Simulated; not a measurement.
# Charge state 0 of Lu_Ga in GaN (P6_3mc)

Wanted: the geometry of Lu_Ga at charge 0 in GaN (P6_3mc), and the states that it brings. We take a cell of 72 host atoms with 1 Ga taken out and 1 Lu put in.

Calculated with an electronic-structure code; plane-wave PAW DFT, r2SCAN; relaxation and single points of a defect supercell.

### 1. Set-up

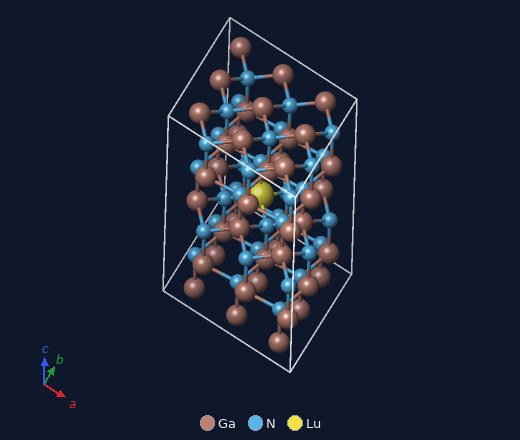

Start, viewed from a free direction; gallium pink, nitrogen blue, lutetium yellow. Some periodic images of atoms are drawn too.

The cell holds 72 atoms: 35 Ga, 36 N and 1 Lu. Cell: a = 9.550 Å, b = 9.550 Å, c = 10.368 Å, α = 90.0°, β = 90.0°, γ = 120.0°. It derives from GaN (space group P6_3mc). Nearest the centre at fractional (0.444, 0.556, 0.500): Lu34 at 0.00 Å, N11 at 1.95 Å, N43 at 1.95 Å, N35 at 1.95 Å, N40 at 1.95 Å, Ga9 at 3.18 Å, Ga13 at 3.18 Å, Ga41 at 3.18 Å.

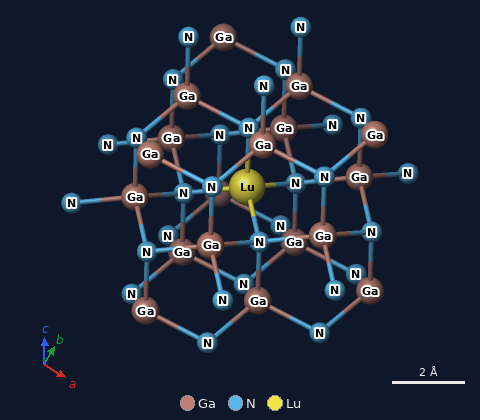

The atoms within 5 Å of the centre.

Coordinates:

```xyz
72
Lattice="9.5498 0.0000 0.0000 -4.7749 8.2704 0.0000 0.0000 0.0000 10.3677" Properties=species:S:1:pos:R:3 pbc="T T T"
Ga    1.5916    0.9189    2.5873
Ga    0.0000    1.8379    5.1792
N     1.5916    0.9189    4.5405
N     0.0000    1.8379    1.9486
Ga    1.5916    0.9189    7.7711
Ga    0.0000    1.8379   10.3630
N     1.5916    0.9189    9.7243
N     0.0000    1.8379    7.1324
Ga    0.0000    3.6757    2.5873
Ga   -1.5916    4.5947    5.1792
N     0.0000    3.6757    4.5405
N    -1.5916    4.5947    1.9486
Ga    0.0000    3.6757    7.7711
Ga   -1.5916    4.5947   10.3630
N     0.0000    3.6757    9.7243
N    -1.5916    4.5947    7.1324
Ga   -1.5916    6.4325    2.5873
Ga   -3.1833    7.3515    5.1792
N    -1.5916    6.4325    4.5405
N    -3.1833    7.3515    1.9486
Ga   -1.5916    6.4325    7.7711
Ga   -3.1833    7.3515   10.3630
N    -1.5916    6.4325    9.7243
N    -3.1833    7.3515    7.1324
Ga    4.7749    0.9189    2.5873
Ga    3.1833    1.8379    5.1792
N     4.7749    0.9189    4.5405
N     3.1833    1.8379    1.9486
Ga    4.7749    0.9189    7.7711
Ga    3.1833    1.8379   10.3630
N     4.7749    0.9189    9.7243
N     3.1833    1.8379    7.1324
Ga    3.1833    3.6757    2.5873
Lu    1.5916    4.5947    5.1792
N     3.1833    3.6757    4.5405
N     1.5916    4.5947    1.9486
Ga    3.1833    3.6757    7.7711
Ga    1.5916    4.5947   10.3630
N     3.1833    3.6757    9.7243
N     1.5916    4.5947    7.1324
Ga    1.5916    6.4325    2.5873
Ga    0.0000    7.3515    5.1792
N     1.5916    6.4325    4.5405
N     0.0000    7.3515    1.9486
Ga    1.5916    6.4325    7.7711
Ga    0.0000    7.3515   10.3630
N     1.5916    6.4325    9.7243
N     0.0000    7.3515    7.1324
Ga    7.9582    0.9189    2.5873
Ga    6.3665    1.8379    5.1792
N     7.9582    0.9189    4.5405
N     6.3665    1.8379    1.9486
Ga    7.9582    0.9189    7.7711
Ga    6.3665    1.8379   10.3630
N     7.9582    0.9189    9.7243
N     6.3665    1.8379    7.1324
Ga    6.3665    3.6757    2.5873
Ga    4.7749    4.5947    5.1792
N     6.3665    3.6757    4.5405
N     4.7749    4.5947    1.9486
Ga    6.3665    3.6757    7.7711
Ga    4.7749    4.5947   10.3630
N     6.3665    3.6757    9.7243
N     4.7749    4.5947    7.1324
Ga    4.7749    6.4325    2.5873
Ga    3.1833    7.3515    5.1792
N     4.7749    6.4325    4.5405
N     3.1833    7.3515    1.9486
Ga    4.7749    6.4325    7.7711
Ga    3.1833    7.3515   10.3630
N     4.7749    6.4325    9.7243
N     3.1833    7.3515    7.1324
```

Known beforehand: the electronic dielectric constant, (5.83, 5.83, 6.02), and the static one, (10.10, 10.10, 11.19), computed on the host (DFPT, PBEsol, on the r2SCAN cell), and a cell off the functional's own equilibrium shifts the ionic part.

The cell's shortest repeat is 9.5 Å.

### 2. Relaxation, r2SCAN

Random displacements of about 0.05 Å break the site symmetry at the start, so that the relaxation can reach a distorted minimum if there is one. Forces are taken at one point at (¼, ¼, ¼).

Input file q0.relax/input.yaml:

```yaml
crystal:
  lattice:
    - [9.54981763, 0.0, 0.0]
    - [-4.77490882, 8.27038467, 0.0]
    - [0.0, 0.0, 10.36766323]
  atoms:
    - { symbol: Ga, position: [0.22222222, 0.11111111, 0.24955312] }
    - { symbol: Ga, position: [0.11111111, 0.22222222, 0.49955312] }
    - { symbol: "N", position: [0.22222222, 0.11111111, 0.43794688] }
    - { symbol: "N", position: [0.11111111, 0.22222222, 0.18794688] }
    - { symbol: Ga, position: [0.22222222, 0.11111111, 0.74955312] }
    - { symbol: Ga, position: [0.11111111, 0.22222222, 0.99955312] }
    - { symbol: "N", position: [0.22222222, 0.11111111, 0.93794688] }
    - { symbol: "N", position: [0.11111111, 0.22222222, 0.68794688] }
    - { symbol: Ga, position: [0.22222222, 0.44444444, 0.24955312] }
    - { symbol: Ga, position: [0.11111111, 0.55555556, 0.49955312] }
    - { symbol: "N", position: [0.22222222, 0.44444444, 0.43794688] }
    - { symbol: "N", position: [0.11111111, 0.55555556, 0.18794688] }
    - { symbol: Ga, position: [0.22222222, 0.44444444, 0.74955312] }
    - { symbol: Ga, position: [0.11111111, 0.55555556, 0.99955312] }
    - { symbol: "N", position: [0.22222222, 0.44444444, 0.93794688] }
    - { symbol: "N", position: [0.11111111, 0.55555556, 0.68794688] }
    - { symbol: Ga, position: [0.22222222, 0.77777778, 0.24955312] }
    - { symbol: Ga, position: [0.11111111, 0.88888889, 0.49955312] }
    - { symbol: "N", position: [0.22222222, 0.77777778, 0.43794688] }
    - { symbol: "N", position: [0.11111111, 0.88888889, 0.18794688] }
    - { symbol: Ga, position: [0.22222222, 0.77777778, 0.74955312] }
    - { symbol: Ga, position: [0.11111111, 0.88888889, 0.99955312] }
    - { symbol: "N", position: [0.22222222, 0.77777778, 0.93794688] }
    - { symbol: "N", position: [0.11111111, 0.88888889, 0.68794688] }
    - { symbol: Ga, position: [0.55555556, 0.11111111, 0.24955312] }
    - { symbol: Ga, position: [0.44444444, 0.22222222, 0.49955312] }
    - { symbol: "N", position: [0.55555556, 0.11111111, 0.43794688] }
    - { symbol: "N", position: [0.44444444, 0.22222222, 0.18794688] }
    - { symbol: Ga, position: [0.55555556, 0.11111111, 0.74955312] }
    - { symbol: Ga, position: [0.44444444, 0.22222222, 0.99955312] }
    - { symbol: "N", position: [0.55555556, 0.11111111, 0.93794688] }
    - { symbol: "N", position: [0.44444444, 0.22222222, 0.68794688] }
    - { symbol: Ga, position: [0.55555556, 0.44444444, 0.24955312] }
    - { symbol: Lu, position: [0.44444444, 0.55555556, 0.49955312] }
    - { symbol: "N", position: [0.55555556, 0.44444444, 0.43794688] }
    - { symbol: "N", position: [0.44444444, 0.55555556, 0.18794688] }
    - { symbol: Ga, position: [0.55555556, 0.44444444, 0.74955312] }
    - { symbol: Ga, position: [0.44444444, 0.55555556, 0.99955312] }
    - { symbol: "N", position: [0.55555556, 0.44444444, 0.93794688] }
    - { symbol: "N", position: [0.44444444, 0.55555556, 0.68794688] }
    - { symbol: Ga, position: [0.55555556, 0.77777778, 0.24955312] }
    - { symbol: Ga, position: [0.44444444, 0.88888889, 0.49955312] }
    - { symbol: "N", position: [0.55555556, 0.77777778, 0.43794688] }
    - { symbol: "N", position: [0.44444444, 0.88888889, 0.18794688] }
    - { symbol: Ga, position: [0.55555556, 0.77777778, 0.74955312] }
    - { symbol: Ga, position: [0.44444444, 0.88888889, 0.99955312] }
    - { symbol: "N", position: [0.55555556, 0.77777778, 0.93794688] }
    - { symbol: "N", position: [0.44444444, 0.88888889, 0.68794688] }
    - { symbol: Ga, position: [0.88888889, 0.11111111, 0.24955312] }
    - { symbol: Ga, position: [0.77777778, 0.22222222, 0.49955312] }
    - { symbol: "N", position: [0.88888889, 0.11111111, 0.43794688] }
    - { symbol: "N", position: [0.77777778, 0.22222222, 0.18794688] }
    - { symbol: Ga, position: [0.88888889, 0.11111111, 0.74955312] }
    - { symbol: Ga, position: [0.77777778, 0.22222222, 0.99955312] }
    - { symbol: "N", position: [0.88888889, 0.11111111, 0.93794688] }
    - { symbol: "N", position: [0.77777778, 0.22222222, 0.68794688] }
    - { symbol: Ga, position: [0.88888889, 0.44444444, 0.24955312] }
    - { symbol: Ga, position: [0.77777778, 0.55555556, 0.49955312] }
    - { symbol: "N", position: [0.88888889, 0.44444444, 0.43794688] }
    - { symbol: "N", position: [0.77777778, 0.55555556, 0.18794688] }
    - { symbol: Ga, position: [0.88888889, 0.44444444, 0.74955312] }
    - { symbol: Ga, position: [0.77777778, 0.55555556, 0.99955312] }
    - { symbol: "N", position: [0.88888889, 0.44444444, 0.93794688] }
    - { symbol: "N", position: [0.77777778, 0.55555556, 0.68794688] }
    - { symbol: Ga, position: [0.88888889, 0.77777778, 0.24955312] }
    - { symbol: Ga, position: [0.77777778, 0.88888889, 0.49955312] }
    - { symbol: "N", position: [0.88888889, 0.77777778, 0.43794688] }
    - { symbol: "N", position: [0.77777778, 0.88888889, 0.18794688] }
    - { symbol: Ga, position: [0.88888889, 0.77777778, 0.74955312] }
    - { symbol: Ga, position: [0.77777778, 0.88888889, 0.99955312] }
    - { symbol: "N", position: [0.88888889, 0.77777778, 0.93794688] }
    - { symbol: "N", position: [0.77777778, 0.88888889, 0.68794688] }
  host:
    repeats: [3, 3, 2]
    atoms:
      - { symbol: Ga, position: [0.66666667, 0.33333333, 0.49910624] }
      - { symbol: Ga, position: [0.33333333, 0.66666667, 0.99910624] }
      - { symbol: "N", position: [0.66666667, 0.33333333, 0.87589376] }
      - { symbol: "N", position: [0.33333333, 0.66666667, 0.37589376] }
basis:
  ecutwfc: 500
  xc_grid: 2
hamiltonian:
  xc: r2scan
  pseudopotentials: { kind: paw, paw: { folder: soft_1 } }
kpoints:
  mp_grid: { grid: [1, 1, 1], shift: [0.25, 0.25, 0.25] }
scf:
  occupations: { method: fixed }
  max_iter: 60
output:
  forces: true
  charged_corrections:
    epsilon: [5.83, 5.83, 6.02]
    static_epsilon: [10.1, 10.1, 11.19]
    defect_position: [0.444444, 0.555556, 0.499553]
relax:
  f_tol: 0.02
  max_steps: 80
  random_displacement: { amplitude: 0.05, seed: 1548 }
checkpoint:
  write: "../q0.relax.run"
  compress: false
  write_wavefunctions: true
  write_every: 100000
```

Launch:

```console
$ dft run input.yaml --threads 4 --pin off --max-ram 15073MiB --backend cpu --events-out ev --progress --plain --runs-dir out
```

Numbers of over 12 decimals in the logs are rounded to 6 here.

What it wrote:

```text
[... repeated set-up lines and file paths are left out, and long positions are rounded to six places ...]
Engine: dft, aarch64-unknown-linux-gnu
Pseudopotentials: kind: paw
Pseudopotential: Ga, paw, valence charge 13, recommended cutoff 500 eV (meta_gga), soft_1/Ga.paw
Pseudopotential: N, paw, valence charge 5, recommended cutoff 500 eV (meta_gga), soft_1/N.paw
Pseudopotential: Lu, paw, valence charge 25, recommended cutoff 500 eV (meta_gga), soft_1/Lu.paw
Functional definition: r2SCAN
  parameter k0 = 0.174
  parameter k1 = 0.065
  parameter a1 = 4.9479
  exchange = r2scan_x(k0 = k0, k1 = k1, a1 = a1)
  correlation = r2scan_c
Crystal: 72 atoms, lattice volume = 818.845 Å³
Basis set: ecut = 500 eV, 20899 PW (Γ), exchange–correlation on 144×144×160 points (8 copies of the dense FFT grid, shifted against one another)
Bands: 402, of which v1, the nominal top of the filled ones, is band 330 counted from 1 (329 counted from 0)
Symmetry: 1 space group operations
k-points: 1
Non-local potential: Ga, projectors of the file, l = 0: 2, l = 1: 2, l = 2: 3, l = 3: 1
Non-local potential: N, projectors of the file, l = 0: 2, l = 1: 2, l = 2: 1
Non-local potential: Lu, projectors of the file, l = 0: 3, l = 1: 2, l = 2: 2, l = 3: 3
PAW form: soft (Blöchl's): semilocal exchange-correlation on the pseudo side does not see the compensation charge
PAW frozen core: Ga, regenerated for the run's functional (the file was generated under x = pbe(κ = 0.804, μ = 0.219515), c = pbe(β = 0.066725))
PAW frozen core: N, regenerated for the run's functional (the file was generated under x = pbe(κ = 0.804, μ = 0.219515), c = pbe(β = 0.066725))
PAW frozen core: Lu, regenerated for the run's functional (the file was generated under x = pbe(κ = 0.804, μ = 0.219515), c = pbe(β = 0.066725))
PAW one-centre angular grid: Ga, 590 points (default); XC on 160 Gauss nodes
PAW one-centre angular grid: N, 302 points (default); XC on 160 Gauss nodes
PAW one-centre angular grid: Lu, 974 points (default); XC on 160 Gauss nodes
Initial density: superposition of atomic densities (chi_scale 0.1, normalization cell, long waves kept (reshape's long-wave potential 0.29 eV rms))
Initial wavefunctions: pseudopotential atomic-orbital guess
Functional: x = r2scan, c = r2scan; τ floored in thin density (d = 2e-4 eV/Å³)
SCF iter   1: F=—  HF=-161328.381693 eV  |F-HF|=—  |Δ(HF+E_count)|=         —  Δρ=1.17e-1  dr2=1.14e2  dr2_τ=1.11e1  ethr=3.10e-3  ⟨swp⟩=5.0  Hψ=1404  notcnv=0  defer=63
preconditioner: auto → Resta (q_TF=auto, 2.632 Å⁻¹)  ε∞=4.5  [insulator: Δε(μ)=3.775 eV  Ē_g=17.688 eV  n_scr=242 (ndim 8)  ℏωp=33.3 eV  f_vac=0.000  ε∞_Penn≈4.5]
SCF iter   2: F=—  HF=-161303.742600 eV  |F-HF|=—  |Δ(HF+E_count)|=    2.46e1  Δρ=5.26e-2  dr2=1.77e1  dr2_τ=1.31e0  ethr=3.10e-3  ⟨swp⟩=4.0  Hψ=949  notcnv=0  defer=64
SCF iter   3: F=—  HF=-161304.654742 eV  |F-HF|=—  |Δ(HF+E_count)|=   9.12e-1  Δρ=2.15e-2  dr2=3.38e0  dr2_τ=1.98e-1  ethr=2.68e-3  ⟨swp⟩=4.0  Hψ=987  notcnv=0  defer=66
SCF iter   4: F=—  HF=-161303.422485 eV  |F-HF|=—  |Δ(HF+E_count)|=    1.23e0  Δρ=1.28e-2  dr2=9.63e-1  dr2_τ=8.73e-2  ethr=5.12e-4  ⟨swp⟩=5.0  Hψ=1143  notcnv=0  defer=66
SCF iter   5: F=—  HF=-161303.248651 eV  |F-HF|=—  |Δ(HF+E_count)|=   1.74e-1  Δρ=4.12e-3  dr2=1.27e-1  dr2_τ=7.43e-3  ethr=1.46e-4  ⟨swp⟩=3.0  Hψ=794  notcnv=0  defer=69
SCF iter   6: F=—  HF=-161303.282056 eV  |F-HF|=—  |Δ(HF+E_count)|=   3.34e-2  Δρ=2.51e-3  dr2=4.32e-2  dr2_τ=2.57e-3  ethr=1.92e-5  ⟨swp⟩=4.0  Hψ=789  notcnv=0  defer=70
SCF iter   7: F=—  HF=-161303.277802 eV  |F-HF|=—  |Δ(HF+E_count)|=   4.25e-3  Δρ=7.51e-4  dr2=4.04e-3  dr2_τ=1.52e-4  ethr=6.54e-6  ⟨swp⟩=3.0  Hψ=669  notcnv=0  defer=70
SCF iter   8: F=—  HF=-161303.276865 eV  |F-HF|=—  |Δ(HF+E_count)|=   9.36e-4  Δρ=3.54e-4  dr2=6.68e-4  dr2_τ=1.07e-5  ethr=6.12e-7  ⟨swp⟩=3.0  Hψ=963  notcnv=0  defer=70
SCF iter   9: F=—  HF=-161303.276699 eV  |F-HF|=—  |Δ(HF+E_count)|=   1.67e-4  Δρ=1.97e-4  dr2=2.36e-4  dr2_τ=4.37e-6  ethr=1.01e-7  ⟨swp⟩=2.0  Hψ=770  notcnv=0  defer=70
SCF iter  10: F=—  HF=-161303.276604 eV  |F-HF|=—  |Δ(HF+E_count)|=   9.47e-5  Δρ=5.20e-5  dr2=1.99e-5  dr2_τ=4.23e-6  ethr=3.58e-8  ⟨swp⟩=3.0  Hψ=996  notcnv=0  defer=70
SCF iter  11: F=-161303.276600 eV  HF=-161303.276599 eV  |F-HF|=4.14e-7  |Δ(HF+E_count)|=   4.61e-6  Δρ=1.06e-5  dr2=7.48e-7  dr2_τ=8.66e-8  ethr=1.52e-9  ⟨swp⟩=5.0  Hψ=1508  notcnv=0
SCF 1 converged in 11 iterations: F = -161303.276600 eV  dr2 = 7.48e-7
  greatest PAW one-centre occupation: 0.998 electrons in one spin orbital (limit 2), on the Lu atom at site 33 (counted from 0), in its partial waves of l = 0
relax step   1: F+E_penalty+E_count = -161303.27659990 eV  Δ(F+E_penalty+E_count) = +0.000e0 eV  max|allowed force component| = 7.003e0 eV/Å  Δτ_max = 0.0000 Å  (11 SCF iters, dr2 threshold 1.00e-5 eV, accepted)
[... the SCF cycles and remarks between the steps are left out from here to the last step ...]
relax step   2: F+E_penalty+E_count = -161306.27852965 eV  Δ(F+E_penalty+E_count) = -3.002e0 eV  max|allowed force component| = 1.556e0 eV/Å  Δτ_max = 0.1593 Å  (7 SCF iters, dr2 threshold 1.00e-4 eV, accepted)
relax step   3: F+E_penalty+E_count = -161306.86774510 eV  Δ(F+E_penalty+E_count) = -5.892e-1 eV  max|allowed force component| = 2.350e-1 eV/Å  Δτ_max = 0.0605 Å  (6 SCF iters, dr2 threshold 1.00e-4 eV, accepted)
relax step   4: F+E_penalty+E_count = -161306.88149967 eV  Δ(F+E_penalty+E_count) = -1.375e-2 eV  max|allowed force component| = 3.457e-2 eV/Å  Δτ_max = 0.0124 Å  (7 SCF iters, dr2 threshold 3.45e-6 eV, accepted)
SCF iter   1: F=—  HF=-161306.881156 eV  |F-HF|=—  |Δ(HF+E_count)|=         —  Δρ=3.84e-4  dr2=5.06e-4  dr2_τ=1.44e-3  ethr=8.71e-7  ⟨swp⟩=5.0  Hψ=912  notcnv=0  defer=70
SCF iter   2: F=—  HF=-161306.881594 eV  |F-HF|=—  |Δ(HF+E_count)|=   4.38e-4  Δρ=1.98e-4  dr2=1.18e-4  dr2_τ=3.29e-6  ethr=7.66e-8  ⟨swp⟩=2.0  Hψ=770  notcnv=0  defer=70
SCF iter   3: F=—  HF=-161306.881599 eV  |F-HF|=—  |Δ(HF+E_count)|=   5.46e-6  Δρ=3.95e-5  dr2=1.22e-5  dr2_τ=1.47e-6  ethr=1.80e-8  ⟨swp⟩=2.0  Hψ=666  notcnv=0  defer=70
SCF iter   4: F=—  HF=-161306.882143 eV  |F-HF|=—  |Δ(HF+E_count)|=   5.44e-4  Δρ=1.96e-5  dr2=2.50e-6  dr2_τ=4.19e-7  ethr=1.84e-9  ⟨swp⟩=2.0  Hψ=666  notcnv=0  defer=69
SCF iter   5: F=—  HF=-161306.882143 eV  |F-HF|=—  |Δ(HF+E_count)|=   2.67e-8  Δρ=6.70e-6  dr2=3.78e-7  dr2_τ=1.55e-8  ethr=3.79e-10  ⟨swp⟩=3.0  Hψ=669  notcnv=0  defer=69
SCF iter   6: F=—  HF=-161306.882143 eV  |F-HF|=—  |Δ(HF+E_count)|=   3.43e-8  Δρ=4.26e-6  dr2=1.16e-7  dr2_τ=7.71e-9  ethr=1.52e-11  ⟨swp⟩=6.0  Hψ=2019  notcnv=0
SCF iter   7: F=-161306.882143 eV  HF=-161306.882143 eV  |F-HF|=1.43e-9  |Δ(HF+E_count)|=   8.12e-8  Δρ=1.52e-6  dr2=1.52e-8  dr2_τ=6.97e-10  ethr=1.52e-11  ⟨swp⟩=5.0  Hψ=1417  notcnv=0
SCF 5 converged in 7 iterations: F = -161306.882143 eV  dr2 = 1.52e-8
relax step   5: F+E_penalty+E_count = -161306.88214262 eV  Δ(F+E_penalty+E_count) = -6.430e-4 eV  max|allowed force component| = 6.703e-3 eV/Å  Δτ_max = 0.0035 Å  (7 SCF iters, accepted)
NSCF: frozen V_eff on 1 k-points
the band table was solved once a step of the walk had ended and its energy, with any forces and stress, was formed, with the checks that follow a solve (1479 applications of the Hamiltonian). They found nothing against the state; [...]
iter 1 solved again at ethr=2.31e-12 eV; its pass at ethr=3.10e-3 eV (dr2=1.53e-8 eV) is discarded
SCF iter   1: F=—  HF=-161306.882143 eV  |F-HF|=—  |Δ(HF+E_count)|=         —  Δρ=1.52e-6  dr2=1.52e-8  dr2_τ=6.96e-10  ethr=2.31e-12  ⟨swp⟩=2.0  Hψ=1441  notcnv=0
SCF iter   2: F=-161306.882143 eV  HF=-161306.882143 eV  |F-HF|=2.56e-9  |Δ(HF+E_count)|=   3.49e-9  Δρ=8.47e-7  dr2=5.34e-9  dr2_τ=1.78e-10  ethr=2.30e-12  ⟨swp⟩=4.0  Hψ=1315  notcnv=0
SCF 6 converged in 2 iterations: F = -161306.882143 eV  dr2 = 5.34e-9
NSCF: frozen V_eff on 1 k-points
the band table was solved once a step of the walk had ended and its energy, with any forces and stress, was formed, with the checks that follow a solve (1171 applications of the Hamiltonian). They found nothing against the state; [...]
SCF converged after 2 iterations
Free energy (F): -161306.882143 eV
Harris-Foulkes:  -161306.882143 eV  (|F-HF|=2.56e-9)
Internal energy: -161306.882143 eV  (E = F + TS)
E sigma→0 (E₀):  -161306.882143 eV
Fermi energy:    9.439905 eV
--- Per-component energies (eV) ---
  E_band       = -392.937609
  E_kinetic    = 8986.597674
  E_local      = -56573.817677  (includes V_loc(G=0)·N_el)
  E_nonlocal   = -1146.925738
  E_hartree    = 34449.585687
  E_xc         = -4328.855617
  E_vxc        = -5283.449242  (∫ρ·V_xc dr)
  E_paw        = -82510.022000  (= ΣΔE_a)
  E_vpaw       = -15563.200227  (= ΣTr[D̂ρ^β])
  E_aug_tail   = 0.000835  (compensation charges beyond the density's cutoff)
  E_vtau       = 288.685463  (kinetic-family band-sum trace: ∫τ·v_τ [+ j·A + Jᵃ·Aᵃ] dr)
  E_ewald      = -60160.196790
  E_core_change = -23.248515  (= ΣΔE_core)
  E_smearing   = -0.000000  (= −TS)
  E_closure    = 0.000000  (closes the sum)
  Σ components = -161306.882143   (vs F -161306.882143, Δ=0.00e0)
--- Forces (eV/Å), atoms counted from 1 ---
  atom   1  Ga    -0.00112719     0.00375260     0.00324374
  atom   2  Ga     0.00371468     0.00274184     0.00297049
  [... 6 atoms left out ...]
  atom   9  Ga    -0.00427856    -0.00141660     0.00338257
  [... 1 atom left out ...]
  atom  11  N     -0.00643082    -0.00049548    -0.00041083
  [... 1 atom left out ...]
  atom  13  Ga     0.00141188     0.00503890     0.00487611
  [... 19 atoms left out ...]
  atom  33  Ga     0.00538879    -0.00089085    -0.00011076
  atom  34  Lu     0.00199727    -0.00055344    -0.00307488
  atom  35  N     -0.00496129    -0.00049075     0.00422370
  [... 4 atoms left out ...]
  atom  40  N      0.00145679    -0.00292970    -0.00486456
  atom  41  Ga     0.00091661     0.00364265    -0.00004518
  [... 1 atom left out ...]
  atom  43  N     -0.00239944    -0.00138180     0.00383885
  [... 1 atom left out ...]
  atom  45  Ga     0.00105238    -0.00010720     0.00508178
  [... 27 atoms left out ...]
  max |Σ_I F_I| component: 1.52e-3 eV/Å
--- Band table (eV) ---
  k-point 0: bands = ["-45.2954", "-15.6618", "-15.6563", "-15.6266", [... 394 left out ...] "18.8176", "18.8772", "18.9136", "18.9583"]
--- Relaxed structure (5 steps of the walk, 5 accepted, 0 SCFs on fresh bases) ---
  F+E_penalty+E_count = -161306.88214262 eV   max|allowed force component| = 6.703e-3 eV/Å
  atoms:
    - { symbol: Ga, position: [0.222082, 0.110089, 0.249224] }
    - { symbol: Ga, position: [0.106777, 0.219086, 0.498921] }
    [... 6 atoms left out ...]
    - { symbol: Ga, position: [0.217482, 0.441398, 0.245896] }
    [... 1 atom left out ...]
    - { symbol: N, position: [0.201881, 0.434374, 0.431112] }
    [... 1 atom left out ...]
    - { symbol: Ga, position: [0.220262, 0.442661, 0.754008] }
    [... 19 atoms left out ...]
    - { symbol: Ga, position: [0.558079, 0.440996, 0.245574] }
    - { symbol: Lu, position: [0.444786, 0.554480, 0.497353] }
    - { symbol: N, position: [0.565654, 0.433435, 0.431001] }
    [... 4 atoms left out ...]
    - { symbol: N, position: [0.444522, 0.554695, 0.703827] }
    - { symbol: Ga, position: [0.557736, 0.781683, 0.245936] }
    [... 1 atom left out ...]
    - { symbol: N, position: [0.564820, 0.797437, 0.431117] }
    [... 1 atom left out ...]
    - { symbol: Ga, position: [0.556420, 0.778906, 0.754026] }
    [... 27 atoms left out ...]
```

It took 4.1 min on 4 threads of Arm Neoverse V1, shared host; peak memory 2.9 GiB; 16 min of CPU time.

[end of part 1 of 2]

[Logs are printed without paths, hosts, clocks, repeated set-up lines and the standing remarks that a program may print on its own settings, such as how far it seeks lower states.]

[Hosts, paths, dates, database ids (printed as entryN), source tags and the programs' standing remarks are cut or masked in the printed files.]

[A defect's name tells the site on which it was built; relaxed atoms can leave that site.]

[For some hosts the program warned that the k-mesh of the response run may be too coarse for force constants and the static dielectric constant; such warnings are not shown here.]
